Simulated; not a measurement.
# V_Se in ZnSe (F-43m), charge +1, part 2 of 2

Wanted: the geometry of V_Se at charge +1 in ZnSe (F-43m), and the states that it brings. We take a cell of 36 host atoms with 1 Se taken out.

Plane-wave PAW DFT, r2SCAN; relaxation and single points of a defect supercell at fixed charge in a uniform background.

So far: Set-up; Relaxing the atoms, r2SCAN.

**2. Relaxing the atoms, r2SCAN (continued)**

Level of this step: plane-wave PAW DFT, r2SCAN; relaxation of all atoms of a defect supercell at fixed charge in a uniform background; PAW set soft_1.

Step by step:

```
step  energy less that of the first step (eV)  largest force component (eV/Å)
   1                                   0.0000                          0.7146
   2                                  -0.5576                          0.2696
   3                                  -0.6229                          0.0518
   4                                  -0.6247                          0.0610
   5                                  -0.6282                          0.0505
   6                                  -0.6308                          0.0365
   7                                  -0.6349                          0.0360
   8                                  -0.6355                          0.0261
   9                                  -0.6352                          0.0342
  10                                  -0.6364                          0.0063
```

Relaxation step 9 was tried and not accepted.

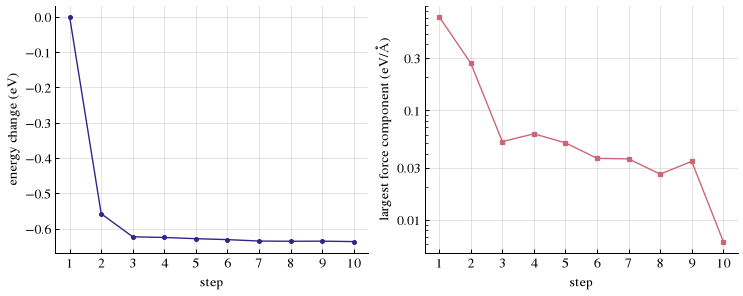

Energy and largest force along the relaxation.

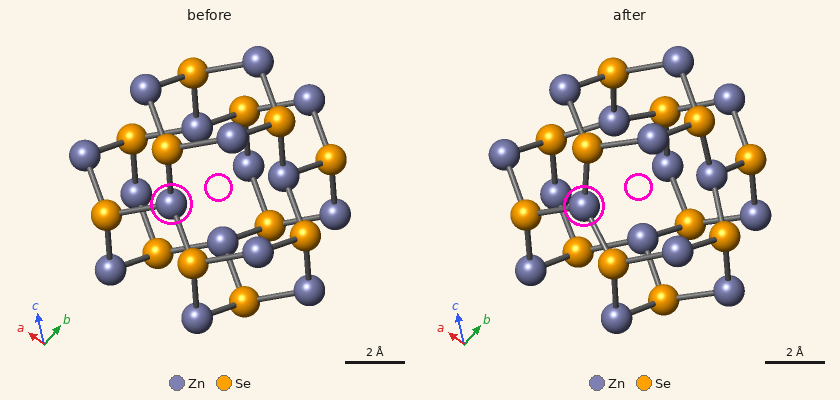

Before and after: the atoms that start within 5 Å of the centre. Zn9, which moves most, is ringed if it is among them. A ring with no atom in it marks the empty centre.

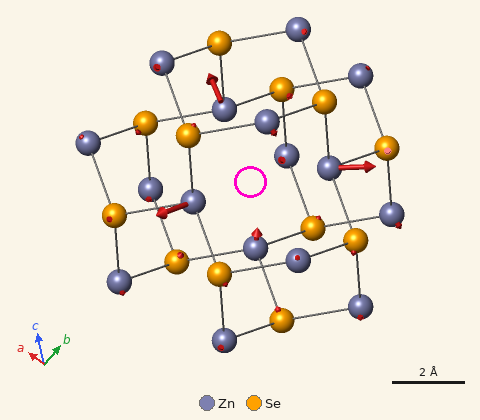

Displacements in the relaxation from the typed sites near the centre, exaggerated, the mean shift taken out; the longest in the cell stands for 0.37 Å. A ring marks the centre wherever it is empty.

The atoms that moved most (Å, from the sites as typed, ahead of the random displacement, the mean shift of all atoms taken out):

```
atom      dx      dy      dz  length
 Zn9  -0.217   0.208   0.208   0.366
Zn32   0.155  -0.215   0.161   0.310
Zn28   0.155   0.160  -0.215   0.310
Zn27   0.082   0.054   0.053   0.112
Zn11  -0.025  -0.003  -0.052   0.058
Zn15  -0.024  -0.052  -0.002   0.058
Se12  -0.005  -0.044  -0.018   0.048
Se16  -0.005  -0.018  -0.044   0.048
```

The relaxed structure:

```xyz
35
Lattice="0.0000 5.6649 5.6649 8.4973 0.0000 8.4973 8.4973 8.4973 0.0000" Properties=species:S:1:pos:R:3 pbc="T T T"
Zn    0.0021   -0.0108   -0.0026
Se    1.3924    1.4153    1.4237
Zn    2.8038    2.7959   -0.0056
Se    4.2296    4.2433    1.3869
Zn    5.6651    5.6812    0.0122
Se    7.0735    7.0848    1.4104
Zn    2.8036   -0.0153    2.8036
Se    4.2290    1.3779    4.2516
Zn    5.4446    3.0345    3.0436
Se    7.1114    4.2450    4.2541
Zn    8.4691    5.6565    2.7829
Se    9.9057    7.0311    4.2332
Zn    5.6648    0.0037    5.6897
Se    7.0735    1.4019    7.0932
Zn    8.4701    2.7744    5.6656
Se    9.9060    4.2250    7.0402
Zn   11.3487    5.6532    5.6617
Se   12.7492    7.0639    7.0724
Zn   -0.0126    2.8360    2.8446
Se    1.4214    4.2442    4.2531
Zn    2.8482    5.6696    2.8605
Se    4.2724    7.0840    4.2886
Zn    5.6302    8.4732    2.8114
Se    7.0378    9.9104    4.2360
Zn    2.8490    2.8518    5.6782
Se    4.2734    4.2808    7.0917
Zn    5.7442    5.7137    5.7204
Zn    8.6499    8.6518    5.4531
Se    9.9086    9.8913    7.0753
Zn    5.6300    2.8029    8.4816
Se    7.0377    4.2270    9.9193
Zn    8.6497    5.4442    8.6612
Se    9.9087    7.0666    9.8995
Zn   11.3327    8.4662    8.4743
Se   12.7240    9.8912    9.8996
```

The largest force component ends at 0.0063 eV/Å, within the tolerance of 0.02 eV/Å. The energy fell by 0.64 eV, counted from the randomly displaced start.

Neighbours of the ideal centre at the end:

```
atom  distance (Å)
Zn27         2.347
Zn28         2.753
Zn32         2.763
 Zn9         2.819
Se22         3.961
Se26         3.965
Se29         3.986
Se33         3.992
Se10         4.005
Se12         4.011
Se24         4.013
 Se4         4.016
Se16         4.017
 Se8         4.022
Se31         4.025
```

**3. Single point**

The relaxed structure is kept and the sampling changed to a 2×2×2 shifted mesh. This run also reports how far each state near the gap is spread, and the spin density at the nuclei.

The sampling is now a 2×2×2 shifted mesh.

File qp1_M1.point/input.yaml:

```yaml
crystal:
  checkpoint: "../qp1_M1.relax.run"
  host: checkpoint
total_charge: 1
basis:
  ecutwfc: 500
  xc_grid: 2
hamiltonian:
  xc: r2scan
  pseudopotentials: { kind: paw, paw: { folder: soft_1 } }
kpoints:
  mp_grid: { grid: [2, 2, 2], shift: [0.5, 0.5, 0.5] }
magnetization:
  spin_polarized: true
  initial_magnetization: 1
  spin_locking: { lock_magnetization: hard }
scf:
  occupations: { method: fermi_dirac, width: 0.01 }
  max_iter: 60
output:
  forces: true
  eigenvalues: true
  charged_corrections:
    epsilon: 7.48
    static_epsilon: 10.54
    defect_position: [0.625, 0.416667, 0.416667]
  eigenstates: { localisation: true }
  populations: true
  efg: {}
checkpoint:
  read: "../qp1_M1.relax.run"
  write: "../qp1_M1.point.run"
  compress: false
  write_wavefunctions: false
  write_every: 100000
```

Run with:

```console
$ dft run input.yaml --threads 8 --pin off --max-ram 15073MiB --backend cpu --events-out ev --progress --plain --runs-dir out
```

Numbers of over 12 decimals in the logs are rounded to 6 here.

What it wrote:

```text
[...]
crystal.checkpoint: the structure is that of <dir>, a `relax` run, at its step 10: its result, under r2scan at a charge of 1 e; 35 atoms read, 0 with a starting moment; crystal.structure_sha256 for this input is
[...]
Crystal: 35 atoms, lattice volume = 818.061 Å³
Basis set: ecut = 500 eV, 20687 PW (Γ), exchange–correlation on 120×180×180 points (8 copies of the dense FFT grid, shifted against one another)
Bands: 293, of which v1, the nominal top of the filled ones, is band 244 counted from 1 (243 counted from 0)
Symmetry: 1 space group operations
[...]
k-points: 4 of 8 (time reversal used)
[...]
Stability of the state it starts from, as read at its close in the collinear treatment: not read, because the mixer in use, unlike msr1, does not test its closes by its own steps (another_mixer); its run was given moments
Starting moments: Σ|m| = 1 μB on 35 of 35 sites; this step starts from the density that it was given
[...]
SCF iter  12: F=-153024.041755 eV  HF=-153024.041755 eV  |F-HF|=2.88e-9  |Δ(HF+E_count)|=   4.22e-8  Δρ=9.85e-7 (↑9.10e-7 ↓9.85e-7)  dr2=2.67e-8  dr2_τ=4.51e-11  dr2_m=3.57e-10  M=1.000 μB ∫|m|=1.068 μB  ethr=1.29e-11  ⟨swp⟩=3.9  Hψ=7574  notcnv=0
SCF 1 converged in 12 iterations: F = -153024.041755 eV  dr2 = 2.67e-8
[...]
this state was not tested for a lower state beside it, because the mixer in use, unlike msr1, does not test its closes by its own steps (another_mixer; see scf.mixing.algorithm and scf.lower_state_search)
SCF converged after 12 iterations
Magnetization: 1.0000 μB (244.0000 up, 243.0000 down)
Absolute magnetization: 1.0755 μB (∫|ρ↑−ρ↓|, with the PAW one-centre terms)
[...]
Per-site moments (μB) at R_I (Å): [(4.5959090996318694e-5, 1.009391), (0.000189486, 1.005467), (0.00178211, 1.004581), [... 32 left out ...]
Free energy (F): -153024.041755 eV
[...]
Internal energy: -153024.041755 eV  (E = F + TS)
E sigma→0 (E₀):  -153024.041755 eV
Fermi energy:    7.350005 (↑ 7.915261, ↓ 6.631530) eV
[...]
--- Forces (eV/Å), atoms counted from 1 ---
  atom   1  Zn     0.02096608     0.00844546     0.00992656
  atom   2  Se    -0.03160324    -0.00020473     0.00017661
  [... 6 atoms left out ...]
  atom   9  Zn     0.01663616    -0.02084591    -0.02145791
  atom  10  Se    -0.04476219     0.01869132     0.01798458
  [... 1 atom left out ...]
  atom  12  Se     0.01070979    -0.02655146    -0.05039302
  [... 9 atoms left out ...]
  atom  22  Se    -0.02589132    -0.09735275    -0.10938790
  [... 3 atoms left out ...]
  atom  26  Se    -0.02651695    -0.11035970    -0.09755970
  atom  27  Zn     0.06556477     0.06739799     0.07053611
  atom  28  Zn     0.02696145     0.00439018    -0.00577999
  atom  29  Se    -0.02063695     0.01941602     0.04669766
  [... 2 atoms left out ...]
  atom  32  Zn     0.02732766    -0.00674749     0.00270428
  atom  33  Se    -0.02087376     0.04949969     0.02084765
  [... 2 atoms left out ...]
  max |Σ_I F_I| component: 1.30e-4 eV/Å
--- PAW observables at the nuclei: V_zz in 10²¹ V/m², potentials from the cell's mean, atoms counted from 1 ---
  [... 16 lines on atoms farther from the defect left out ...]
  atom   9  Zn V_zz =   +12.167647   η = 0.0226   by run symmetry: allowed
            electrostatic potential = -3941.990476 V   contact ρ = 169885.688755 e/Å³   contact ρ_s (e/Å³): all electrons +1.176618, valence +1.150222
  atom  10  Se V_zz =    +5.717405   η = 0.2213   by run symmetry: allowed
[...]
atom  12  Se V_zz =    +3.945918   η = 0.3129   by run symmetry: allowed
[...]
atom  22  Se V_zz =    +3.335714   η = 0.6368   by run symmetry: allowed
[...]
atom  26  Se V_zz =    +3.331088   η = 0.6359   by run symmetry: allowed
[...]
atom  27  Zn V_zz =    +4.013642   η = 0.0829   by run symmetry: allowed
[...]
atom  28  Zn V_zz =   +12.047464   η = 0.0837   by run symmetry: allowed
[...]
atom  29  Se V_zz =    +4.424156   η = 0.2514   by run symmetry: allowed
[...]
atom  32  Zn V_zz =   +12.056953   η = 0.0838   by run symmetry: allowed
[...]
atom  33  Se V_zz =    +4.423926   η = 0.2525   by run symmetry: allowed
[...]
--- Charged-cell corrections in eV (Makov–Payne, q = +1.000 e, ε = 7.480 of the electrons, 10.540 with the ions) ---
[...]
E_corr1          = +0.288615  (monopole, q²α_M/2εL)
  F Makov-Payne    = n/a  (the rows are of the electrons' constant alone; dft place-levels tells what screens the charge)
[...]
--- Band table (eV; the first three rows and the last of 8) ---
[...]
[... further k-points left out ...]
--- Löwdin populations: 35 sites ---
  site symbol       q [e]    m [muB]
     0     Zn     10.7006     0.0000
     1     Se     17.0921     0.0009
  [... 6 atoms left out ...]
     8     Zn     10.7681     0.0449
     9     Se     17.0819     0.0321
  [... 1 atom left out ...]
    11     Se     17.0812     0.0098
  [... 9 atoms left out ...]
    21     Se     17.0884     0.0393
  [... 3 atoms left out ...]
    25     Se     17.0884     0.0392
    26     Zn     10.9466     0.2855
    27     Zn     10.7725     0.0456
    28     Se     17.0814     0.0119
  [... 2 atoms left out ...]
    31     Zn     10.7724     0.0454
    32     Se     17.0814     0.0119
  [... 2 atoms left out ...]
  spilling = 0.007086 (of n_electrons = 487.000000)
```

Elapsed: 2.4 min, on 8 threads of Arm Neoverse V2, shared host; peak memory 10 GiB.

Under r2SCAN at a 2×2×2 shifted mesh the largest force component on this structure is 0.11 eV/Å, so it isn't at rest in these settings.

From eigenstates.tsv, first k-point; energies on the run's zero. The participation number counts the atoms that a state is spread over, of 35; bands count from 0.

```
spin  band  energy (eV)  occupation  participation  largest share on  share
down   237        4.974        1.00           25.0              Se12   0.07
down   238        5.084        1.00           21.4               Se2   0.09
down   239        5.093        1.00           23.8               Se6   0.07
down   240        5.271        1.00           23.4               Se2   0.07
down   241        5.554        1.00           24.6               Se2   0.07
down   242        5.714        1.00           22.9               Se6   0.08
down   243        7.549        0.00           10.0              Zn27   0.23
down   244        8.789        0.00           30.8               Zn9   0.05
down   245        9.235        0.00           16.7               Zn9   0.14
down   246        9.444        0.00           22.6               Zn9   0.11
down   247        9.494        0.00           13.6              Zn32   0.16
  up   238        5.075        1.00           21.3               Se2   0.09
  up   239        5.085        1.00           23.7               Se6   0.07
  up   240        5.256        1.00           23.4               Se2   0.08
  up   241        5.545        1.00           24.4               Se2   0.07
  up   242        5.702        1.00           22.9               Se6   0.08
  up   243        6.819        1.00            7.0              Zn27   0.32
  up   244        8.680        0.00           31.5              Zn27   0.06
  up   245        9.016        0.00           14.2              Zn28   0.13
  up   246        9.283        0.00           14.1               Zn9   0.20
  up   247        9.386        0.00           10.9              Zn32   0.19
  up   248        9.597        0.00           30.8              Zn34   0.07
```

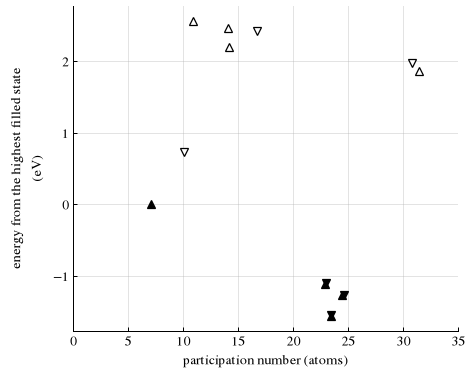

States next to the filling edge at the first k-point: energy against spread. Filled marks are occupied, open marks empty; triangles up and down are the spins.

Under r2SCAN at the first k-point of a 2×2×2 shifted mesh, the highest filled state is spin up, spread over 7 of 35 atoms, and the lowest empty one, 0.73 eV above it, is spin down, spread over 10 of 35 atoms.

Valence electrons by atom (Löwdin), nearest atoms first, with the excess over far atoms of the same element, which can also hold differences between inequivalent host sites (the log counts sites from 0):

```
atom  distance from the centre (Å)  electrons  excess
Zn27                          2.35     10.947   0.243
Zn28                          2.75     10.773   0.069
Zn32                          2.76     10.772   0.069
 Zn9                          2.82     10.768   0.065
Se22                          3.96     17.088  -0.002
Se26                          3.97     17.088  -0.002
Se29                          3.99     17.081  -0.009
Se33                          3.99     17.081  -0.009
```

The largest moments in the atoms' spheres: Zn27 0.09, Se22 0.02, Se26 0.02, Zn9 0.02, Se10 0.02, Zn28 0.01 μB.

Isotropic hyperfine couplings from the contact spin densities (Fermi contact term with core polarisation, no dipolar part), the largest:

```
atom  isotope  distance from the centre (Å)  contact spin density (e/Å³)  A (MHz)
Zn27     67Zn                          2.35                         9.23    383.3
Se10     77Se                          4.00                         1.17    148.7
Se26     77Se                          3.97                         1.03    130.6
Se22     77Se                          3.96                         1.03    130.6
Se33     77Se                          3.99                        0.500     63.4
Se29     77Se                          3.99                        0.500     63.4
 Zn9     67Zn                          2.82                         1.18     48.9
Zn25     67Zn                          6.15                        0.809     33.6
Zn21     67Zn                          6.14                        0.808     33.5
Se12     77Se                          4.01                        0.257     32.6
```

From the caveats of place-levels on the r2SCAN run of this state at a 2×2×2 shifted mesh, each cut to its opening words:

- charge +1 (1 μB): its displacements don't fall off away from the defect: farther atoms stand 0.03 Å off the host's places
- charge +1 (1 μB): flagged: stability check not made

**4. Summary of results**

```
charge                                                                 : +1
total moment                                                           : 1.00 μB, locked in the input
energy gained in the first finished relaxation of this state as set up : 0.64 eV, from the randomly displaced start
largest displacement from the ideal sites                              : 0.37 Å
atoms nearest to the centre                                            : Zn 2.35, Zn 2.75, Zn 2.76, Zn 2.82, Se 3.96, Se 3.97, Se 3.99, Se 3.99, Se 4.00, Se 4.01, Se 4.01, Se 4.02, Se 4.02, Se 4.02 Å
highest filled state at the first k-point                              : spin up, spread over 7 of 35 atoms
lowest empty state at the first k-point                                : 0.73 eV above it, spin down, spread over 10 of 35 atoms
largest contact hyperfine coupling                                     : 383 MHz (67Zn, Zn27)
```

What this shows: At charge +1 the cell relaxes by 0.64 eV from its start (a figure that depends in part on that start) in its first finished relaxation; after the last one (r2SCAN) atoms stand up to 0.37 Å from the ideal sites; at the first k-point the highest filled state is spread over 7 of 35 atoms and the lowest empty one lies 0.73 eV above it. place-levels (r2SCAN) holds charge +1 at 1 μB, and puts (+2/+1) at 1.42 eV (no change of the lowest state) and (+1/0) at 0.70 eV (no change of the lowest state) above the valence top, with a gap of 1.87 eV. The energy fell by 0.636 eV from the randomly displaced start; against the sites as typed, Zn9 ends farthest off, by 0.37 Å, once the mean shift is taken out. Against a neutral run at the same places, place-levels reads the difference in charge as narrow (0.20 Å where it is widest against the cell, wide from 1.70 Å); the carrier so read can be that of either run. Keep in mind: the images are only 8.0 Å apart; r2SCAN makes the gap too small and tends to spread out bound carriers; force components of up to 0.11 eV/Å remain in a run at the final settings.

[Logs are printed without paths, hosts, clocks, repeated set-up lines and the standing remarks that a program may print on its own settings, such as how far it seeks lower states.]

[Hosts, paths, dates, database ids (printed as entryN), source tags and the programs' standing remarks are cut or masked in the printed files.]

[A defect's name tells the site on which it was built; relaxed atoms can leave that site.]

[For some hosts the program warned that the k-mesh of the response run may be too coarse for force constants and the static dielectric constant; such warnings are not shown here.]
